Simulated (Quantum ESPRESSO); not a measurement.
# Carriers in SnO2 (Cassiterite), part 2 of 5

How do electrons and holes move in SnO2 (Cassiterite)? Find the band edges, their curvature and the transport coefficients against doping.

Quantum ESPRESSO 7.5; DFT LDA, scalar-relativistic, plane waves, PseudoDojo norm-conserving pseudopotentials.

So far, gap on the ground-state mesh (eV): step 2 (a first look on a coarse mesh) 1.13.

## (3) Ground state

The self-consistent density of the unstrained cell, on which its band runs build.

scf.in reads:

```
 &control
    calculation='scf',
    prefix='x',
    outdir='./tmp',
    pseudo_dir='./pseudo',
    tprnfor=.true.,
    tstress=.true.,
 /
 &system
    ibrav=0,
    nat=6,
    ntyp=2,
    ecutwfc=84.0,
    occupations='fixed',
    nbnd=28,
 /
 &electrons
    conv_thr=1.0d-12,
    mixing_beta=0.7,
    electron_maxstep=100,
 /
ATOMIC_SPECIES
 Sn    118.7100  Sn.upf
 O      15.9990  O.upf
CELL_PARAMETERS angstrom
     4.738000000    0.000000000    0.000000000
     0.000000000    4.738000000    0.000000000
     0.000000000    0.000000000    3.186500000
ATOMIC_POSITIONS crystal
 Sn     0.000000000   0.000000000   0.000000000
 Sn     0.500000000   0.500000000   0.500000000
 O      0.307100000   0.307100000   0.000000000
 O      0.192900000   0.807100000   0.500000000
 O      0.692900000   0.692900000   0.000000000
 O      0.807100000   0.192900000   0.500000000
K_POINTS automatic
 6 6 8 0 0 0
```

Run with:

```
> OMP_NUM_THREADS=1 mpirun -n 4 pw.x -nk 4 -in scf.in > scf.out
```

Output:

```text
[banner, memory and clock lines left out]
Program PWSCF v.7.5

     Message from routine setup:
     using ibrav=0 with symmetry is DISCOURAGED, use correct ibrav instead

     G-vector sticks info

     bravais-lattice index     =            0
     lattice parameter (alat)  =       8.9535  a.u.
     unit-cell volume          =     482.7259 (a.u.)^3
     number of atoms/cell      =            6
     number of atomic types    =            2
     number of electrons       =        52.00
     number of Kohn-Sham states=           28
     kinetic-energy cutoff     =      84.0000  Ry
     charge density cutoff     =     336.0000  Ry
     scf convergence threshold =      1.0E-12
     mixing beta               =       0.7000
     number of iterations used =            8  plain     mixing
     Exchange-correlation= SLA  PW   NOGX NOGC
                           (   1   4   0   0   0   0   0)

     celldm(1)=   8.953522  celldm(2)=   0.000000  celldm(3)=   0.000000
     celldm(4)=   0.000000  celldm(5)=   0.000000  celldm(6)=   0.000000

     crystal axes: (cart. coord. in units of alat)
               a(1) = (   1.000000   0.000000   0.000000 )
               a(2) = (   0.000000   1.000000   0.000000 )
               a(3) = (   0.000000   0.000000   0.672541 )

     reciprocal axes: (cart. coord. in units 2 pi/alat)
               b(1) = (  1.000000  0.000000  0.000000 )
               b(2) = (  0.000000  1.000000  0.000000 )
               b(3) = (  0.000000  0.000000  1.486898 )

     PseudoPot. # 1 for Sn read from file:
     ./pseudo/Sn.upf
     Pseudo is Norm-conserving + core correction, Zval = 14.0
     Using radial grid of 1608 points,  6 beta functions with:
                l(1) =   0
                l(2) =   0
                l(3) =   1
                l(4) =   1
                l(5) =   2
                l(6) =   2

     PseudoPot. # 2 for O  read from file:
     ./pseudo/O.upf
     Pseudo is Norm-conserving + core correction, Zval =  6.0
     Using radial grid of  926 points,  5 beta functions with:
                l(1) =   0
                l(2) =   0
                l(3) =   1
                l(4) =   1
                l(5) =   2

     atomic species   valence    mass     pseudopotential
     Sn               14.00   118.71000     Sn( 1.00)
     O                 6.00    15.99900     O ( 1.00)

     16 Sym. Ops., with inversion, found ( 8 have fractional translation)

   Cartesian axes

     site n.     atom                  positions (alat units)
         1        Sn     tau(   1) = (   0.0000000   0.0000000   0.0000000  )
         2        Sn     tau(   2) = (   0.5000000   0.5000000   0.3362706  )
         3        O      tau(   3) = (   0.3071000   0.3071000   0.0000000  )
         4        O      tau(   4) = (   0.1929000   0.8071000   0.3362706  )
         5        O      tau(   5) = (   0.6929000   0.6929000   0.0000000  )
         6        O      tau(   6) = (   0.8071000   0.1929000   0.3362706  )

     number of k points=    50
                       cart. coord. in units 2pi/alat
        k(    1) = (   0.0000000   0.0000000   0.0000000), wk =   0.0069444
        k(    2) = (   0.0000000   0.0000000   0.1858622), wk =   0.0138889
        k(    3) = (   0.0000000   0.0000000   0.3717245), wk =   0.0138889
        k(    4) = (   0.0000000   0.0000000   0.5575867), wk =   0.0138889
        k(    5) = (   0.0000000   0.0000000  -0.7434489), wk =   0.0069444
        k(    6) = (   0.0000000   0.1666667   0.0000000), wk =   0.0277778
        k(    7) = (   0.0000000   0.1666667   0.1858622), wk =   0.0555556
        k(    8) = (   0.0000000   0.1666667   0.3717245), wk =   0.0555556
        k(    9) = (   0.0000000   0.1666667   0.5575867), wk =   0.0555556
        k(   10) = (   0.0000000   0.1666667  -0.7434489), wk =   0.0277778
        k(   11) = (   0.0000000   0.3333333   0.0000000), wk =   0.0277778
        k(   12) = (   0.0000000   0.3333333   0.1858622), wk =   0.0555556
        k(   13) = (   0.0000000   0.3333333   0.3717245), wk =   0.0555556
        k(   14) = (   0.0000000   0.3333333   0.5575867), wk =   0.0555556
        k(   15) = (   0.0000000   0.3333333  -0.7434489), wk =   0.0277778
        k(   16) = (   0.0000000  -0.5000000   0.0000000), wk =   0.0138889
[...]
k(   43) = (   0.3333333  -0.5000000   0.3717245), wk =   0.0555556
        k(   44) = (   0.3333333  -0.5000000   0.5575867), wk =   0.0555556
        k(   45) = (   0.3333333  -0.5000000  -0.7434489), wk =   0.0277778
        k(   46) = (  -0.5000000  -0.5000000   0.0000000), wk =   0.0069444
        k(   47) = (  -0.5000000  -0.5000000   0.1858622), wk =   0.0138889
        k(   48) = (  -0.5000000  -0.5000000   0.3717245), wk =   0.0138889
        k(   49) = (  -0.5000000  -0.5000000   0.5575867), wk =   0.0138889
        k(   50) = (  -0.5000000  -0.5000000  -0.7434489), wk =   0.0069444

     Dense  grid:    50163 G-vectors     FFT dimensions: (  54,  54,  36)

     Initial potential from superposition of free atoms

     starting charge      51.9975, renormalised to      52.0000
     Starting wfcs are   34 randomized atomic wfcs

     per-process dynamical memory:    72.3 Mb

     Self-consistent Calculation

     iteration #  1     ecut=    84.00 Ry     beta= 0.70
     Davidson diagonalization with overlap
     ethr =  1.00E-02,  avg # of iterations =  2.0

     total energy              =    -445.77354815 Ry
     estimated scf accuracy    <       1.52826470 Ry

     iteration #  2     ecut=    84.00 Ry     beta= 0.70
     Davidson diagonalization with overlap
     ethr =  2.94E-03,  avg # of iterations =  2.3

     total energy              =    -446.24591698 Ry
     estimated scf accuracy    <       1.38074051 Ry

     iteration #  3     ecut=    84.00 Ry     beta= 0.70
     Davidson diagonalization with overlap
     ethr =  2.66E-03,  avg # of iterations =  2.0

     total energy              =    -446.48272741 Ry
     estimated scf accuracy    <       0.00928930 Ry

     iteration #  4     ecut=    84.00 Ry     beta= 0.70
     Davidson diagonalization with overlap
     ethr =  1.79E-05,  avg # of iterations =  4.6

     total energy              =    -446.48825763 Ry
     estimated scf accuracy    <       0.01114074 Ry

     iteration #  5     ecut=    84.00 Ry     beta= 0.70
     Davidson diagonalization with overlap
     ethr =  1.79E-05,  avg # of iterations =  2.0

     total energy              =    -446.48950951 Ry
     estimated scf accuracy    <       0.00039489 Ry

     iteration #  6     ecut=    84.00 Ry     beta= 0.70
     Davidson diagonalization with overlap
[...]
-10.3519 -10.3299  -9.2390  -7.1062  -7.1062  -5.7059   1.1427   5.2314
     5.4080   5.4080   6.2955   6.3526   7.3052   7.5513   7.5513   8.6801
     8.6801   9.2906  11.5143  15.6197

          k = 0.0000 0.0000 0.3717 (  6286 PWs)   bands (ev):

   -11.3385 -11.0176 -11.0176 -10.6414 -10.4815 -10.4740 -10.3977 -10.3936
   -10.3936 -10.3327  -8.9395  -6.5594  -6.5594  -6.0786   1.1281   4.6537
     5.0714   5.7530   5.7530   6.5129   6.5129   6.6604   6.8385   8.5733
     8.5733   8.9172  13.1047  16.1019

          k = 0.0000 0.0000 0.5576 (  6282 PWs)   bands (ev):

   -11.2647 -11.2647 -11.0865 -10.6902 -10.4319 -10.4319 -10.3870 -10.3754
   -10.3626 -10.3403  -8.3570  -6.7252  -6.0398  -6.0398   1.3452   3.1429
     5.1724   5.3907   5.3907   6.1979   6.4648   6.4648   7.1412   8.3280
     8.3280   8.3666  14.4556  16.0197

          k = 0.0000 0.0000-0.7434 (  6274 PWs)   bands (ev):

   -11.3566 -11.3566 -10.8564 -10.8564 -10.4474 -10.4474 -10.3548 -10.3548
   -10.3272 -10.3272  -7.5523  -7.5523  -5.8259  -5.8259   2.0033   2.0033
     5.0520   5.0520   5.5831   5.5831   6.7336   6.7336   7.7388   7.7388
     8.1489   8.1489  15.4064  15.4064

          k = 0.0000 0.1667 0.0000 (  6280 PWs)   bands (ev):

   -11.5744 -10.9417 -10.5853 -10.5750 -10.5749 -10.4938 -10.4146 -10.3346
[...]
8.6672   9.2804  11.2446  15.0931

          k = 0.0000 0.1667 0.1859 (  6273 PWs)   bands (ev):

[...]
8.6733   9.2063  11.9450  15.4563

          k = 0.0000 0.1667 0.3717 (  6262 PWs)   bands (ev):

[...]
8.5525   8.9183  13.3108  15.9994

          k = 0.0000 0.1667 0.5576 (  6259 PWs)   bands (ev):

[...]
8.4051   8.4308  14.5619  15.9917

          k = 0.0000 0.1667-0.7434 (  6268 PWs)   bands (ev):

[...]
8.1797   8.1797  15.4521  15.4521

          k = 0.0000 0.3333 0.0000 (  6256 PWs)   bands (ev):

[...]
8.7092   8.9733  12.4791  14.5870

          k = 0.0000 0.3333 0.1859 (  6257 PWs)   bands (ev):

[...]
8.6639   8.9573  12.9360  14.9426

          k = 0.0000 0.3333 0.3717 (  6275 PWs)   bands (ev):

[...]
8.4841   8.8367  13.9269  15.5812

          k = 0.0000 0.3333 0.5576 (  6287 PWs)   bands (ev):

[...]
8.4633   8.6424  14.8984  15.8411

          k = 0.0000 0.3333-0.7434 (  6286 PWs)   bands (ev):

[...]
8.4434   8.4434  15.5711  15.5711

          k = 0.0000-0.5000 0.0000 (  6250 PWs)   bands (ev):

[...]
8.7809   8.7809  13.6820  13.6820

          k = 0.0000-0.5000 0.1859 (  6266 PWs)   bands (ev):

[...]
k = 0.0000-0.5000 0.3717 (  6264 PWs)   bands (ev):

[...]
k = 0.0000-0.5000 0.5576 (  6280 PWs)   bands (ev):

[...]
k = 0.0000-0.5000-0.7434 (  6268 PWs)   bands (ev):

[...]
k = 0.1667 0.1667 0.0000 (  6277 PWs)   bands (ev):

[...]
k = 0.1667 0.1667 0.1859 (  6265 PWs)   bands (ev):

[...]
k = 0.1667 0.1667 0.3717 (  6262 PWs)   bands (ev):

[...]
k = 0.1667 0.1667 0.5576 (  6286 PWs)   bands (ev):

[...]
k = 0.1667 0.1667-0.7434 (  6280 PWs)   bands (ev):

[...]
k = 0.1667 0.3333 0.0000 (  6258 PWs)   bands (ev):

[...]
k = 0.1667 0.3333 0.1859 (  6271 PWs)   bands (ev):

[...]
k = 0.1667 0.3333 0.3717 (  6275 PWs)   bands (ev):

[...]
k = 0.1667 0.3333 0.5576 (  6277 PWs)   bands (ev):

[...]
k = 0.1667 0.3333-0.7434 (  6286 PWs)   bands (ev):

[...]
k = 0.1667-0.5000 0.0000 (  6292 PWs)   bands (ev):

[...]
k = 0.1667-0.5000 0.1859 (  6280 PWs)   bands (ev):

[...]
k = 0.1667-0.5000 0.3717 (  6272 PWs)   bands (ev):

[...]
k = 0.1667-0.5000 0.5576 (  6268 PWs)   bands (ev):

[...]
k = 0.1667-0.5000-0.7434 (  6272 PWs)   bands (ev):

[...]
k = 0.3333 0.3333 0.0000 (  6288 PWs)   bands (ev):

[...]
k = 0.3333 0.3333 0.1859 (  6289 PWs)   bands (ev):

[...]
k = 0.3333 0.3333 0.3717 (  6279 PWs)   bands (ev):

[...]
k = 0.3333 0.3333 0.5576 (  6290 PWs)   bands (ev):

[...]
k = 0.3333 0.3333-0.7434 (  6294 PWs)   bands (ev):

[...]
k = 0.3333-0.5000 0.0000 (  6302 PWs)   bands (ev):

[...]
k = 0.3333-0.5000 0.1859 (  6290 PWs)   bands (ev):

[...]
k = 0.3333-0.5000 0.3717 (  6272 PWs)   bands (ev):

[...]
8.6819   8.6819  14.4582  14.4582

          k = 0.3333-0.5000 0.5576 (  6274 PWs)   bands (ev):

[...]
8.5886   8.5886  14.4589  14.4589

          k = 0.3333-0.5000-0.7434 (  6288 PWs)   bands (ev):

[...]
8.5150   8.5150  14.3898  14.3898

          k =-0.5000-0.5000 0.0000 (  6268 PWs)   bands (ev):

[...]
8.5113   8.5113  14.0401  14.0401

          k =-0.5000-0.5000 0.1859 (  6320 PWs)   bands (ev):

[...]
8.5229   8.5229  14.2073  14.2073

          k =-0.5000-0.5000 0.3717 (  6280 PWs)   bands (ev):

[...]
-10.3574 -10.3574  -7.4284  -7.4284  -6.6720  -6.6720   2.4137   2.4137
     5.4919   5.4919   6.1083   6.1083   6.7002   6.7002   8.5358   8.5358
     8.5512   8.5512  14.3692  14.3692

          k =-0.5000-0.5000 0.5576 (  6280 PWs)   bands (ev):

   -11.2779 -11.2779 -10.9353 -10.9353 -10.4346 -10.4346 -10.3722 -10.3722
   -10.3507 -10.3507  -7.3776  -7.3776  -6.1365  -6.1365   1.5624   1.5624
     4.6270   4.6270   6.5529   6.5529   6.8636   6.8636   8.5060   8.5060
     8.5801   8.5801  14.2330  14.2330

          k =-0.5000-0.5000-0.7434 (  6312 PWs)   bands (ev):

   -11.3705 -11.3705 -10.8732 -10.8732 -10.4503 -10.4503 -10.3479 -10.3479
   -10.3219 -10.3219  -7.3530  -7.3530  -5.9151  -5.9151   1.2286   1.2286
     4.2721   4.2721   6.8051   6.8051   6.9214   6.9214   8.4346   8.4346
     8.5922   8.5922  14.1140  14.1140

     highest occupied, lowest unoccupied level (ev):     9.4220   10.5480

!    total energy              =    -446.48968144 Ry
     estimated scf accuracy    <          9.0E-13 Ry

     The total energy is the sum of the following terms:
     one-electron contribution =    -116.82384901 Ry
     hartree contribution      =      98.14103869 Ry
     xc contribution           =    -120.37293583 Ry
     ewald contribution        =    -307.43393528 Ry

     convergence has been achieved in  14 iterations

     Forces acting on atoms (cartesian axes, Ry/au):

     atom    1 type  1   force =     0.00000000    0.00000000    0.00000000
     atom    2 type  1   force =     0.00000000    0.00000000    0.00000000
     atom    3 type  2   force =    -0.00405652   -0.00405652    0.00000000
     atom    4 type  2   force =     0.00405652   -0.00405652    0.00000000
     atom    5 type  2   force =     0.00405652    0.00405652    0.00000000
     atom    6 type  2   force =    -0.00405652    0.00405652   -0.00000000

     Total force =     0.011474     Total SCF correction =     0.000000

     Computing stress (Cartesian axis) and pressure

          total   stress  (Ry/bohr**3)                   (kbar)     P=       -2.58
  -0.00004994   0.00000000   0.00000000           -7.35        0.00        0.00
   0.00000000  -0.00004994   0.00000000            0.00       -7.35        0.00
   0.00000000   0.00000000   0.00004735            0.00        0.00        6.97

     XML data file, charge density, pseudopotentials, collected wavefunctions
```

It took 57 s on 4 MPI ranks of Intel Xeon at 2.70GHz, shared host; peak memory 0.13 GiB; 3.8 min of CPU time.

This step gave:

```
free energy     : -6074.8016 eV
energy per atom : -1012.4669 eV
pressure        : -0.2577 GPa
```

Force by atom:

| atom | x (eV/Å) | y (eV/Å) | z (eV/Å) | size |
| --- | --- | --- | --- | --- |
| Sn1 | 0.000 | 0.000 | 0.000 | 0.000 |
| Sn2 | 0.000 | 0.000 | 0.000 | 0.000 |
| O3 | -0.104 | -0.104 | 0.000 | 0.148 |
| O4 | 0.104 | -0.104 | 0.000 | 0.148 |
| O5 | 0.104 | 0.104 | 0.000 | 0.148 |
| O6 | -0.104 | 0.104 | 0.000 | 0.148 |

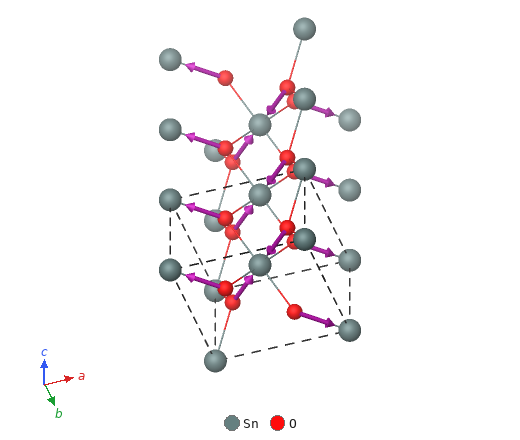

Force as arrows, the longest 0.148 eV/Å. 1×1×3 cells are drawn. Some periodic images of atoms are drawn too.

[end of part 2 of 5]

[Launcher and loader lines and one remark on files are left out of these logs.]

[Logs are printed without paths, hosts, clocks, repeated set-up lines and the standing remarks that a program may print on its own settings, such as how far it seeks lower states.]

[Hosts, paths, dates, database ids (printed as entryN), source tags and the programs' standing remarks are cut or masked in the printed files.]
